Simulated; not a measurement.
# SrSi2Ag2 (I4/mmm): convergence test of the k-point mesh

How fine a k-point mesh does SrSi2Ag2 (I4/mmm) need? Wanted for SrSi2Ag2 (I4/mmm): a convergence test of the k-point mesh.

Computed with an electronic-structure code through its Python package. Level of theory: DFT PBEsol, plane waves, PAW.

### Step 1. The structure

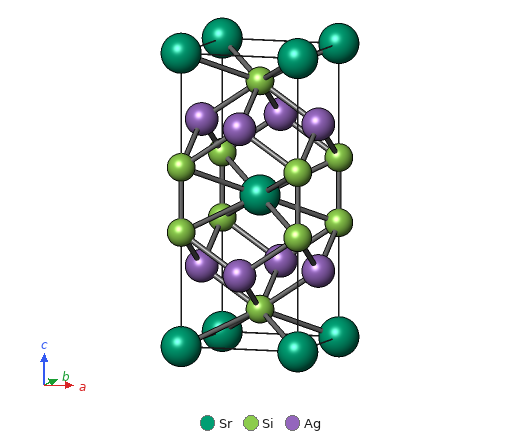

The structure that the script starts from, seen slightly off an axis (strontium teal, silicon green, silver purple). The cell is the conventional one. Atoms on cell faces are repeated.

The script holds or builds the structure itself.

### Step 2. Script

The input, srsi2ag2.py:

```python
# -*- coding: utf-8 -*-
"""k-point test for SrSi2Ag2."""

import csv

import dft as az

XC = "PBEsol"
SMEARING = "cold"
SIGMA = 0.1


def main():
    xtal = (
        az.Lattice.from_parameters(4.38, 4.38, 10.48, alpha=90, beta=90, gamma=90)
        .space_group(139, hermann_mauguin="I4/mmm")
        .atom("Sr", (0.0, 0.0, 0.0))
        .atom("Si", (0.0, 0.0, 0.389))
        .atom("Ag", (0.0, 0.5, 0.25))
        .primitive()
    )

    calc = (
        xtal.calculation()
        .functional(XC)
        .occupations(SMEARING, width=SIGMA)
        .pseudopotentials("paw")
        .stress()
    )

    rows = []
    for value in [(3, 3, 3), (5, 5, 5), (6, 6, 6), (7, 7, 7), (9, 9, 9)]:
        report = calc.kpoints(*value).run().report
        rows.append((value, report["free_energy_ev"] / len(report["lattice"]["sites"]), report["n_iterations"], sum(report["stress_gpa"][i][i] for i in range(3)) / 3, report["n_kpoints"]))

    with open("kconv.csv", "w", newline="") as handle:
        writer = csv.writer(handle)
        writer.writerow(["mesh", "F/atom (eV)", "iterations", "P (GPa)", "k-points"])
        writer.writerows([round(v, 5) if isinstance(v, float) else v for v in row] for row in rows)

    # the last row is the reference
    for row in rows[:-1]:
        shift = 1000 * (row[1] - rows[-1][1])
        print(f"{row[0]}: {shift:+.2f} meV/atom" + ("  (within 5 meV)" if abs(shift) < 5 else ""))


if __name__ == "__main__":
    main()
```

### Step 3. The calls as engine input

The package turns the script's settings into the engine's input (first run):

```yaml
crystal:
  lattice:
    a: 4.38
    b: 4.38
    c: 10.48
    alpha: 90.0
    beta: 90.0
    gamma: 90.0
  space_group: 139
  setting:
    hermann_mauguin: I4/mmm
  atoms:
    - { symbol: Sr, position: [0.0, 0.0, 0.0] }
    - { symbol: Si, position: [0.0, 0.0, 0.389] }
    - { symbol: Ag, position: [0.0, 0.5, 0.25] }
  reduce_to_primitive: true
kpoints:
  mp_grid:
    grid: [3, 3, 3]
hamiltonian:
  xc: pbesol
  pseudopotentials:
    kind: paw
scf:
  occupations:
    method: cold
    width: 0.1
output:
  stress: true
```

### Step 4. Launch

On the command line:

```console
$ python srsi2ag2.py
```

The program printed:

```text
DeckWarning: basis.ecutwfc = 420 eV, auto-derived from the records' recommended cutoffs: set by Sr (normal level)
(3, 3, 3): +36.85 meV/atom
(5, 5, 5): +3.99 meV/atom  (within 5 meV)
(6, 6, 6): +0.31 meV/atom  (within 5 meV)
(7, 7, 7): -4.44 meV/atom  (within 5 meV)
```

(Warnings from the package without file and line.)

It took 29 s on 1 thread of Arm Neoverse V1, shared host; peak memory 0.55 GiB.

File kconv.csv afterwards:

```csv
mesh,F/atom (eV),iterations,P (GPa),k-points
"(3, 3, 3)",-3956.25582,7,-2.75242,6
"(5, 5, 5)",-3956.28868,7,-2.4266,18
"(6, 6, 6)",-3956.29237,6,-2.29722,30
"(7, 7, 7)",-3956.29711,7,-2.32766,40
"(9, 9, 9)",-3956.29268,7,-2.25927,75
```

### Step 5. Inputs of later runs

The engine's inputs for some of the other runs:

Run 2, against run 1:

```diff
@@ -19 +19 @@
-    grid: [3, 3, 3]
+    grid: [5, 5, 5]
```

Run 3, against run 1:

```diff
@@ -19 +19 @@
-    grid: [3, 3, 3]
+    grid: [6, 6, 6]
```

Run 4, against run 1:

```diff
@@ -19 +19 @@
-    grid: [3, 3, 3]
+    grid: [7, 7, 7]
```

### Step 6. The runs side by side

The 5 runs, in the order started:

```tsv
run	k mesh	energy from run 5 (meV/atom)	pressure (GPa)	SCF cycles	CPU time (s)
1	[3, 3, 3]	36.85	-2.75	7	1.6
2	[5, 5, 5]	3.99	-2.43	7	3
3	[6, 6, 6]	0.31	-2.30	6	4.6
4	[7, 7, 7]	-4.44	-2.33	7	6.5
5	[9, 9, 9]	0.00	-2.26	7	12
```

Energies are free energies F = E - TS of the smeared occupations. 

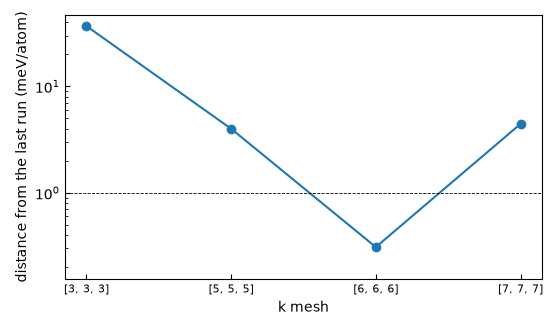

How far each run lies from the last one; the dashed line marks 1 meV/atom.

### Step 7. What came out

| quantity | value |
| --- | --- |
| runs compared | 5 |
| last run but one, from the last | -4.44 meV/atom |
| within 5 meV/atom of the last run from | [5, 5, 5] |

**Reading.** From 5×5×5 on it stays within 5 meV an atom of the value at 9×9×9; the first row (3×3×3) is off by 36.9 meV and the last but one by 4.44 meV. It goes up and down, since the sum over k-points isn't variational. The pressure moves from -2.75 to -2.26 GPa. Pressure is positive in compression. Shifts are counted from the finest mesh, which is itself no proven limit.
